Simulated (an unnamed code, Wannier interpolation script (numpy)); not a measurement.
# FeNi: cost and accuracy of the Hall conductivities

Aim: repeat the whole chain for FeNi with tighter settings, and see what each step buys.

Calculated with the unnamed code; PBE, plane waves, spinors with spin–orbit coupling; Wannier interpolation.

## (1) The structure

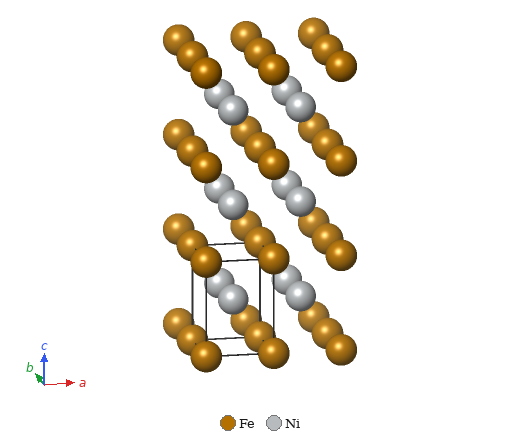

Start, viewed slightly off an axis; iron orange, nickel light grey. 2×2×3 cells are drawn. Some periodic images of atoms are drawn too.

The cell is taken from the Crystallography Open Database. 

## (2) The state with spin–orbit coupling, the unnamed code

Without spin–orbit coupling the anomalous Hall conductivity of a collinear magnet vanishes, so the run uses two-component states. It also sets the energy scale for the windows of the Wannier step. With the coupling on, the direction of the moments lowers the symmetry and decides which components may be finite. A path through the zone is solved too, as a test for the model.

Starting order: parallel moments, majority spin along (0.00, 0.00, 1.00).

Input file input.yaml:

```yaml
crystal:
  lattice:
    - [2.533, 0.0, 0.0]
    - [0.0, 2.533, 0.0]
    - [0.0, 0.0, 3.582]
  atoms:
    - { symbol: Fe, position: [0.0, 0.0, 0.0], spin: 2.8, spin_axis: [0.0, 0.0, 1.0] }
    - { symbol: Ni, position: [0.5, 0.5, 0.5], spin: 1.0, spin_axis: [0.0, 0.0, 1.0] }
kpoints:
  mp_grid: { grid: [7, 7, 5] }
  band_path:
    path:
      - [0.0, 0.0, 0.0]
      - [0.0, 0.5, 0.0]
      - [0.5, 0.5, 0.0]
      - [0.0, 0.0, 0.0]
      - [0.0, 0.0, 0.5]
      - [0.0, 0.5, 0.5]
    npoints: 15
scf:
  occupations: { method: fermi_dirac, width: 0.05 }
  n_extra_bands: 20
  max_iter: 120
hamiltonian:
  xc: pbe
  pseudopotentials: { kind: nc_fr }
magnetization:
  noncollinear: true
  spin_orbit: true
basis:
  ecutwfc: 930.0
output:
  write_bands: true
  eigenvalues: true
checkpoint:
  write: ck
```

Started as:

```bash
$ dft run input.yaml --threads 2 --pin off --max-ram 5120MiB --backend cpu --events-out ev --progress --plain --runs-dir out
```

Numbers of over 12 decimals in the logs are rounded to 6 here.

What it wrote:

```text
Warning: basis.ecutwfc = 930 eV is below the records' recommended 1333.357926 eV, and the density's cutoff is lower with it unless basis.ecutrho_ratio is high enough to keep the records' density cutoff: compare with a run at a higher cutoff
scf.n_extra_bands = 20 over 34 filled bands (N_el = 34.0): the run solves 54 bands
Engine: dft, aarch64-unknown-linux-gnu
Pseudopotentials: kind: nc_fr
[...]
k-point 0: bands = [... 30 lower, 17.2796, 17.4056, 17.4858, 17.6842, 18.5449, 19.7800, 19.8565, 20.2870, ... 16 higher]
  k-point 1: bands = [... 30 lower, 17.1355, 17.2194, 17.2250, 17.6865, 18.0070, 18.3664, 19.2243, 19.5224, ... 16 higher]
  k-point 2: bands = [... 30 lower, 16.6815, 16.9156, 17.0458, 17.0524, 17.1801, 17.7288, 18.5395, 19.1090, ... 16 higher]
  k-point 29: bands = [... 30 lower, 17.1640, 17.5479, 17.5855, 18.4552, 19.4219, 20.2216, 22.5130, 23.3853, ... 16 higher]
[key lines of the parts left out:]
SCF converged after 17 iterations
Magnetization: |M| = 3.3419 μB,  M = (-0.0000, -0.0000, +3.3419) μB
Free energy (F): -7973.977198 eV
Fermi energy:    18.038605 eV
```

Run time: 35 s. Hardware: 2 threads of Arm Neoverse V2, shared host; peak memory 0.49 GiB; 70 s of CPU time.

This step gave:

```yaml
fermi_energy: 18.04 eV
magnetization: 3.342 μB
```

The run ends ferromagnetic, in the typed pattern.

The cutoff lies under the one recommended for these potentials, to save time; total energies need not be converged at it.

## (3) The Wannier set

The dense sums are done on a tight-binding model made from this coarse mesh. The frozen window covers the Fermi energy, where the model has to be best; the outer window reaches high to give the trial orbitals states to project on.

Trial orbitals: Fe 4s, Fe 4p, Fe 3d, Ni 4s, Ni 4p and Ni 3d (36 spinor functions). The windows are counted from the Fermi energy of the run before: outer to 48.0 eV above it, frozen to 2.0 eV.

input.yaml, the sections that differ from step 2:

```yaml
kpoints:
  mp_grid: { grid: [7, 7, 5] }
checkpoint:
  read: ck
  post_process_only: true
output:
  wannier:
    kmesh: [5, 5, 3]
    projections:
      - { species: Fe, l: s, shell: 4 }
      - { species: Fe, l: p, shell: 4 }
      - { species: Fe, l: d, shell: 3 }
      - { species: Ni, l: s, shell: 4 }
      - { species: Ni, l: p, shell: 4 }
      - { species: Ni, l: d, shell: 3 }
    seedname: w
    disentanglement:
      window: [9.12, 66.04]
      frozen_window: [9.12, 20.04]
      conv_tol: 1.0e-07
      mix: 1.0
    minimise: true
    conv_tol: 1.0e-05
    max_iter: 1500
    write_tb: true
    ahc: { kmesh: [20, 20, 12], sigma_tolerance_s_per_cm: 10.0 }
# crystal, scf, hamiltonian, magnetization, basis: as in step 2
```

What it wrote:

```text
[...]
Fe: the file doesn't list 4p, so it is added from the neutral free atom
Ni: the file doesn't list 4p, so it is added from the neutral free atom
[...]
Crystal: 2 atoms, lattice volume = 22.982 Å³
Basis set: ecut = 930 eV, 1465 PW (Γ)
Bands: 54, of which v1, the nominal top of the filled ones, is band 34 counted from 1 (33 counted from 0)
Symmetry: 8 space group operations + 8 with time reversal
[...]
WARN: <dir> 428 periodic images of 428 elements of H(R) lie 4.88e-4 to 1.95e-3 Å beyond their element's nearest image, near the 9.77e-4 Å window within which an element is shared among its images; whether they share it moves the interpolated H(k) by 6.6e-2 eV (Frobenius norm, root mean square over the Brillouin zone); at the model's own mesh points H(k) does not change
[key lines of the parts left out:]
Magnetization: |M| = 3.3419 μB,  M = (+0.0000, -0.0000, +3.3419) μB
Free energy (F): -7973.977198 eV
Fermi energy:    18.038605 eV
```

Run time: 1.9 min. Hardware: 2 threads; peak memory 0.56 GiB; 3.8 min of CPU time.

This step gave:

- gauge-invariant spread: 19.41 Å²
- total spread: 24.71 Å²
- line searches of the spread: 49
- subspace iterations: 54
- mean miss of frozen states between mesh points: 0.007341 eV

The run warns that some states missed the solver's threshold; the test on the path below shows whether that reached the model.

## (4) Sums over the zone

Now the model is summed over the zone. Several meshes show the convergence; the finer ones use the symmetry of the state to skip equivalent points.

A script picks the subspace from the projections, lowers the spread by a short descent, and takes spin and orbital operators from the orthonormalised projections. Pairs of states closer than 0.02 eV are damped in the spin and orbital sums (the key broadening serves the optics alone). Meshes are rounded to multiples of the Wannier mesh, and the results are averaged over the point group, which imposes its zeros and equalities. The tops of the windows are set anew from the energies on the Wannier mesh. Vectors are given as (σ_yz, σ_zx, σ_xy). The axis is that of the majority spin, which the programs print as a positive magnetization (up less down electrons); the magnetic moment of electrons points against their spin, so papers that count along it give the other sign.

Input file berry.in:

```
seed = w
model = projections
fermi_energy = 18.03860
temperature = 200
threads = 2
electrons = 18
moments = -0.000 -0.000 2.623  0.000 -0.000 0.710
meshes = 15 15 9  35 35 21  50 50 30
reduce_mesh = true
outer_window = 9.12 62.45
frozen_window = 9.12 20.04
subspace_iterations = 15
spread_steps = 150
start = atomic
broadening = 0.2
plane = -0.5 -0.5 -0.0  1 0 0  0 1 0
plane_points = 61
node_window = 0.2
node_mesh = 14
tight_binding_limit = true
bands_file = bands.tsv
path = 0 0 0  0 0.5 0  0.5 0.5 0  0 0 0  0 0 0.5  0 0.5 0.5
check_window = 1.5
```

Started as:

```bash
$ python berry.py berry.in
```

What it wrote:

```text
Wannier interpolation of Berry-phase quantities

 bands 84, functions 36, k-points 75 (5 5 3), neighbours 6
 states in the outer window: 53 to 67; frozen: 20 to 23
 subspace: Omega_I = 20.1753 A^2 after 15 iterations; least singular value of the projections 8.25e-02; spread descent 16 steps; share on the trial orbitals 0.9902
 total spread 32.7668 A^2
   n      centre (A)                     spread (A^2)
   1    0.0000    0.0000    0.0000     1.3626
   2    0.0000    0.0000    0.0000     1.4013
   3    0.0000    0.0000    0.0000     1.5583
   4    0.0000    0.0000    0.0000     1.6105
   5    0.0000    0.0000    0.0000     1.5672
   6    0.0000    0.0000    0.0000     1.6198
[...]
sums are averaged over 16 operations of the point group (8 with time reversal)
 Fermi level of the model for 18 electrons at 200 K: 18.0687 eV (+30 meV from the typed one)

 bands on the path within 1.5 eV of the Fermi level: miss against the run's own, r.m.s. 23.7 meV, largest 183 meV (1468 levels)
 model ready after 6 s

 anomalous Hall conductivity at the Fermi level (S/cm)
   mesh            T = 0: yz          zx          xy    |  T: yz          zx          xy       seconds   points summed
   15   15    9          0.0         0.0      -134.8  |         0.0         0.0      -161.0       2.8      2025
   35   35   21          0.0         0.0      -225.0  |         0.0         0.0      -162.0       4.1      3000
   50   50   30          0.0         0.0      -123.4  |         0.0         0.0      -148.4      12.5      9450
 mesh 15 15 9: spin Hall z:xy x:yz y:zx      99.1    1142.0     113.2; orbital    1578.8    2404.2    1802.9; Nernst   0.000   0.000   0.253
 mesh 35 35 21: spin Hall z:xy x:yz y:zx     115.1     451.2     205.0; orbital    1413.4    2291.8    1790.5; Nernst   0.000   0.000  -0.497
 mesh 50 50 30: spin Hall z:xy x:yz y:zx      95.4     184.3     141.5; orbital    1437.1    2292.3    1801.7; Nernst   0.000   0.000  -0.144
 without the off-diagonal position elements, mesh 35 35 21, at T:         0.0         0.0      -156.5
 largest part removed by the averaging on the shifted mesh 15 15 9 (noise of model and mesh): ahc 22, shc 2201, ohc 166

 at the Fermi level, T = 200 K: states below 17.999, density of states 1.305 /eV a cell
 anomalous Nernst conductivity yz zx xy (A/(m K)):     0.000     0.000    -0.144
 plasma energies xx yy zz (eV):    6.762    6.762    6.051
 spin moment of the model (muB):    0.000    0.000    3.362
 orbital moment about the atoms (muB):   0.0000   0.0000   0.1027
 spin Hall conductivity ((hbar/e) S/cm); rows current, columns field
   x         0.0        0.0        0.0
             0.0        0.0      184.3
             0.0     -141.5        0.0
   y         0.0        0.0     -184.3
             0.0        0.0        0.0
           141.5        0.0        0.0
   z         0.0       95.4        0.0
           -95.4        0.0        0.0
             0.0        0.0        0.0
 orbital (atom-centred) Hall conductivity ((hbar/e) S/cm); rows current, columns field
   x         0.0        0.0        0.0
             0.0        0.0     2292.3
             0.0    -1801.7        0.0
   y         0.0        0.0    -2292.3
             0.0        0.0        0.0
          1801.7        0.0        0.0
   z         0.0     1437.1        0.0
         -1437.1        0.0        0.0
             0.0        0.0        0.0
[...]
curvature map on 61 x 61 points: largest |Omega| x y z (A^2)        0.0        0.0       15.5

 touching points of neighbouring bands within 0.2 eV: 14 found (8 s; the search isn't exhaustive)
    k (fractional)              lower band  E-EF (eV)  Chern number
  -0.1933  -0.1933   0.1720       18      -0.198 line or unresolved
  -0.4992   0.0110  -0.5000       19      -0.155 line or unresolved
   0.0110  -0.4992  -0.5000       19      -0.155 line or unresolved
   0.1454  -0.4967   0.0000       17       0.039 line or unresolved
  -0.4967   0.1454   0.0000       17       0.039 line or unresolved
  -0.1453   0.4993   0.0000       17       0.039 line or unresolved
   0.4993  -0.1453   0.0000       17       0.039 line or unresolved
   0.1933   0.1933  -0.1720       18      -0.198 line or unresolved
  -0.1933  -0.1933  -0.1720       18      -0.198 line or unresolved
   0.1933   0.1933   0.1720       18      -0.198 line or unresolved
   0.1933  -0.1933  -0.1720       18      -0.198 line or unresolved
  -0.1933   0.1933  -0.1720       18      -0.198 line or unresolved
  -0.1933   0.1933   0.1720       18      -0.198 line or unresolved
   0.1933  -0.1933   0.1720       18      -0.198 line or unresolved

 done after 42 s
```

The job ended after 42 s (2 threads; peak memory 0.45 GiB; 66 s of CPU time).

Counting electrons on the dense mesh moves the Fermi energy by +30 meV from the typed one; the mesh and smearing of the self-consistent run and the miss of the model all enter. All sums of the script use the moved value.

The model follows the run's bands within 1.5 eV of the Fermi energy to 24 meV r.m.s. and 183 meV at worst, inside the 50 and 400 meV that were set as limits.

On the meshes from coarse to fine the Hall conductivity along the spin axis at 200 K reads -161, -162 and -148 S/cm. The last step changes it by about 9 %.

On the meshes from coarse to fine the spin Hall component z:xy at 200 K reads 99, 115 and 95 (hbar/e) S/cm. The last step changes it by about 21 %, so the sum is not converged.

T = 200 K, mesh [50, 50, 30]. Anomalous Hall conductivity, xy against shift of the Fermi energy, zero at the neutral filling:

```
shift of the Fermi energy (eV)  anomalous Hall conductivity, xy (S/cm)
                          -1.4                                     910
                          -1.2                                    -173
                          -1.0                                   -3167
                          -0.8                                   -1325
                          -0.6                                    -830
                          -0.4                                    -585
                          -0.2                                    -258
                           0.0                                    -148
                           0.2                                   -27.1
                           0.4                                    14.9
                           0.6                                     161
                           0.8                                     238
                           1.0                                    -143
                           1.2                                     473
                           1.4                                    -221
```

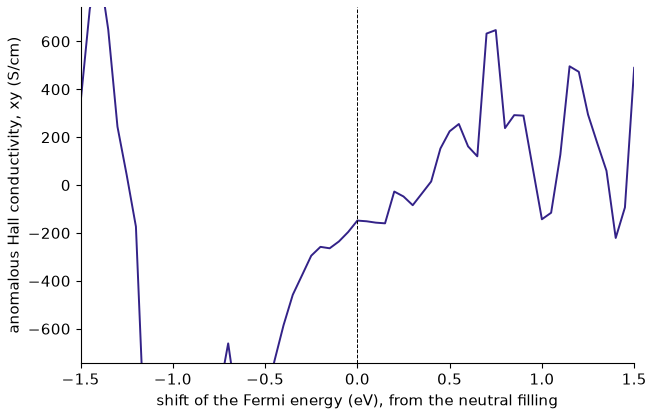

Anomalous Hall conductivity, xy against shift of the Fermi energy.

T = 200 K, mesh [50, 50, 30]. The spin Hall conductivity, z:xy by shift of the Fermi energy, zero at the neutral filling:

```
shift of the Fermi energy (eV)  spin Hall conductivity, z:xy ((hbar/e) S/cm)
                          -1.4                                           178
                          -1.2                                           627
                          -1.0                                           684
                          -0.8                                           666
                          -0.6                                           318
                          -0.4                                           132
                          -0.2                                           136
                           0.0                                          95.4
                           0.2                                            88
                           0.4                                          80.6
                           0.6                                           184
                           0.8                                           371
                           1.0                                         -65.3
                           1.2                                           280
                           1.4                                         -59.9
```

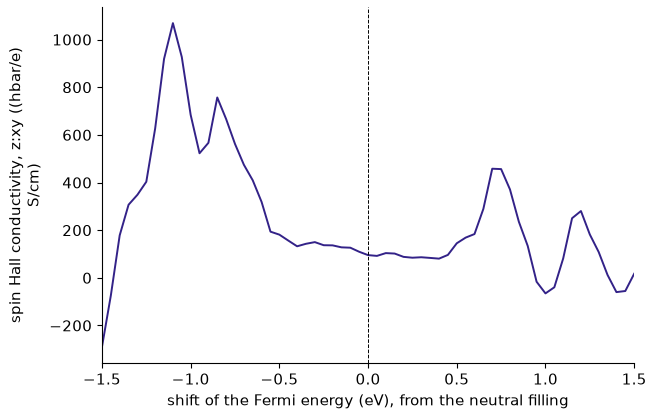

Spin Hall conductivity, z:xy, plotted against shift of the Fermi energy.

## (5) The state with spin–orbit coupling, the unnamed code

The chain is run anew with the cutoff, the self-consistent mesh, the Wannier mesh and the top of the frozen window raised together, so their effects aren't told apart.

Starting order: parallel moments, majority spin along (0.00, 0.00, 1.00).

input.yaml, the sections that differ from step 3:

```yaml
kpoints:
  mp_grid: { grid: [8, 8, 6] }
  band_path:
    path:
      - [0.0, 0.0, 0.0]
      - [0.0, 0.5, 0.0]
      - [0.5, 0.5, 0.0]
      - [0.0, 0.0, 0.0]
      - [0.0, 0.0, 0.5]
      - [0.0, 0.5, 0.5]
    npoints: 15
basis:
  ecutwfc: 1070.0
output:
  write_bands: true
  eigenvalues: true
checkpoint:
  write: ck
# crystal, scf, hamiltonian, magnetization: as in step 3
```

Started as:

```bash
$ dft run input.yaml --threads 2 --pin off --max-ram 5120MiB --backend cpu --events-out ev --progress --plain --runs-dir out
```

What it wrote:

```text
[...]
Crystal: 2 atoms, lattice volume = 22.982 Å³
Basis set: ecut = 1070 eV, 1875 PW (Γ)
Bands: 54, of which v1, the nominal top of the filled ones, is band 34 counted from 1 (33 counted from 0)
Symmetry: 8 space group operations + 8 with time reversal
[...]
k-points: 60 of 384 (time reversal used)
[...]
k-point 0: bands = [... 30 lower, 17.2703, 17.4056, 17.4850, 17.6672, 18.5150, 19.7913, 19.8681, 20.2617, ... 16 higher]
  k-point 1: bands = [... 30 lower, 17.2266, 17.2298, 17.3139, 17.6772, 18.1749, 18.8254, 19.4533, 19.6146, ... 16 higher]
  k-point 2: bands = [... 30 lower, 16.8660, 17.0107, 17.0436, 17.1582, 17.1654, 17.6991, 18.6746, 19.2287, ... 16 higher]
  k-point 59: bands = [... 30 lower, 17.2803, 17.3474, 17.6887, 18.4590, 19.3883, 20.5331, 25.4970, 25.5480, ... 16 higher]
[key lines of the parts left out:]
SCF converged after 16 iterations
Magnetization: |M| = 3.3966 μB,  M = (+0.0000, +0.0000, +3.3966) μB
Free energy (F): -7975.456747 eV
Fermi energy:    18.004455 eV
```

It took 71 s on 2 threads; peak memory 0.62 GiB; 2.3 min of CPU time.

This step gave:

- Fermi energy: 18.00 eV
- magnetization: 3.397 μB

The run ends ferromagnetic, in the typed pattern.

Against the run before, the free energy moves by -740 meV an atom.

## (6) Overlaps and projections

The Wannier step is made anew for this run.

Trial orbitals: Fe 4s, Fe 4p, Fe 3d, Ni 4s, Ni 4p and Ni 3d (36 spinor functions). The windows are counted from the Fermi energy of the run before: outer to 48.0 eV above it, frozen to 3.0 eV.

input.yaml, the sections that differ from step 5:

```yaml
kpoints:
  mp_grid: { grid: [8, 8, 6] }
checkpoint:
  read: ck
  post_process_only: true
output:
  wannier:
    kmesh: [5, 5, 4]
    projections:
      - { species: Fe, l: s, shell: 4 }
      - { species: Fe, l: p, shell: 4 }
      - { species: Fe, l: d, shell: 3 }
      - { species: Ni, l: s, shell: 4 }
      - { species: Ni, l: p, shell: 4 }
      - { species: Ni, l: d, shell: 3 }
    seedname: w
    disentanglement:
      window: [9.1, 66.0]
      frozen_window: [9.1, 21.0]
      conv_tol: 1.0e-07
      mix: 1.0
    minimise: true
    conv_tol: 1.0e-05
    max_iter: 1500
    write_tb: true
    ahc: { kmesh: [20, 20, 16], sigma_tolerance_s_per_cm: 25.0 }
# crystal, scf, hamiltonian, magnetization, basis: as in step 5
```

What it wrote:

```text
[...]
Fe: the file doesn't list 4p, so it is added from the neutral free atom
Ni: the file doesn't list 4p, so it is added from the neutral free atom
[...]
Crystal: 2 atoms, lattice volume = 22.982 Å³
Basis set: ecut = 1070 eV, 1875 PW (Γ)
Bands: 54, of which v1, the nominal top of the filled ones, is band 34 counted from 1 (33 counted from 0)
Symmetry: 8 space group operations + 8 with time reversal
[...]
k-point 0: bands = [... 30 lower, 17.2703, 17.4056, 17.4850, 17.6672, 18.5150, 19.7913, 19.8681, 20.2617, ... 16 higher]
  k-point 1: bands = [... 30 lower, 17.2266, 17.2298, 17.3139, 17.6772, 18.1749, 18.8254, 19.4533, 19.6146, ... 16 higher]
  k-point 2: bands = [... 30 lower, 16.8660, 17.0107, 17.0436, 17.1582, 17.1654, 17.6991, 18.6746, 19.2287, ... 16 higher]
  k-point 59: bands = [... 30 lower, 17.2803, 17.3474, 17.6887, 18.4590, 19.3883, 20.5331, 25.4970, 25.5480, ... 16 higher]
[...]
[key lines of the parts left out:]
Magnetization: |M| = 3.3966 μB,  M = (-0.0000, +0.0000, +3.3966) μB
Free energy (F): -7975.456747 eV
Fermi energy:    18.004455 eV
```

The job ended after 2.8 min (2 threads; peak memory 1.2 GiB; 5.5 min of CPU time).

Numbers from this step:

* gauge-invariant spread: 19.83 Å²
* total spread: 25.31 Å²
* line searches of the spread: 68
* subspace iterations: 53
* mean miss of frozen states between mesh points: 0.006576 eV

The run warns that some states missed the solver's threshold; the test on the path below shows whether that reached the model.

(Continued in part 2 of 2.)

[Logs and program files are shortened in this print: banners, set-up blocks, solver, clock and traceback lines can be left out without a mark of their own.]

[Logs are printed without paths, hosts, clocks, repeated set-up lines and the standing remarks that a program may print on its own settings, such as how far it seeks lower states.]

[Hosts, paths, dates, database ids (printed as entryN), source tags and the programs' standing remarks are cut or masked in the printed files.]

[Where a cell is said to come from a database of computed structures, the database is the Materials Project.]

[Lattice constants of own cells that a recipe calls measured were typed without a cited source.]
